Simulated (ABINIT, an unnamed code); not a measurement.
# Mo: phonons from the unnamed code and ABINIT

Mo (space group Im3̄m, No. 229), with a = 3.130 Å. All runs use PBEsol.

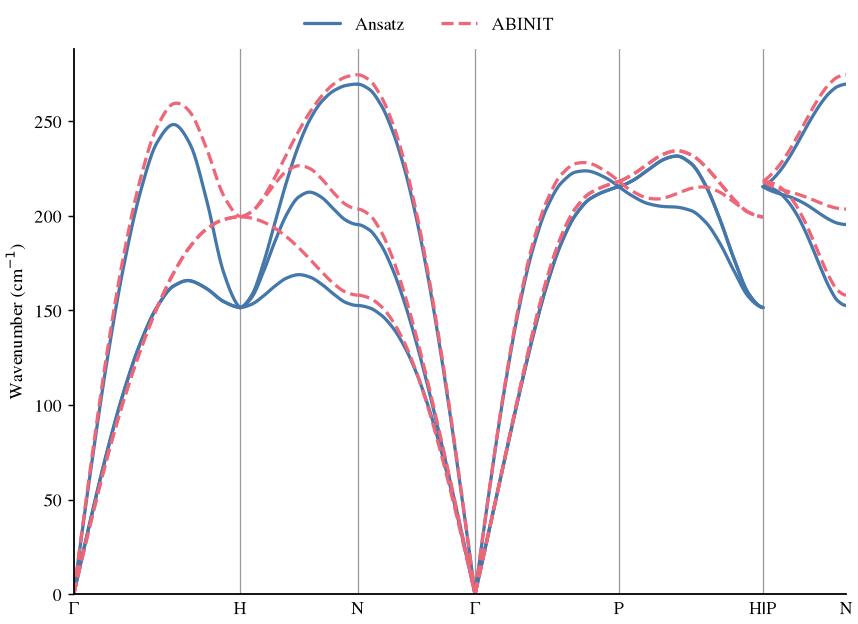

```
branch at N  unnamed (cm⁻¹)  ABINIT (cm⁻¹)
          1            153            158
          2            195            204
          3            270            275
```

The programs don't agree on all branches. The largest difference at the labelled points that lie on all the meshes is 48.0 cm⁻¹, at H between the unnamed code and ABINIT: 17.5 % of the highest frequency. Besides the program, at least the pseudopotentials, the smearing, the cutoffs and the k-point meshes differ between the runs. The plot alone doesn't tell which run is closer to the truth.

Values given without a source come from calculations.

Measured cost of this study's runs, whether or not they are used above (PBEsol, Mo, 1 atom), on shared hosts:

| program | run | k-mesh | cutoff | q-mesh | hardware | wall time |
| --- | --- | --- | --- | --- | --- | --- |
| unnamed code | DFPT phonons | 24×24×24 | 420 eV | 4×4×4 | 4 threads of Arm Neoverse V1 | 4.6 min |

Each time is that of one step. Some steps read the files of earlier runs, which need not all be listed here.
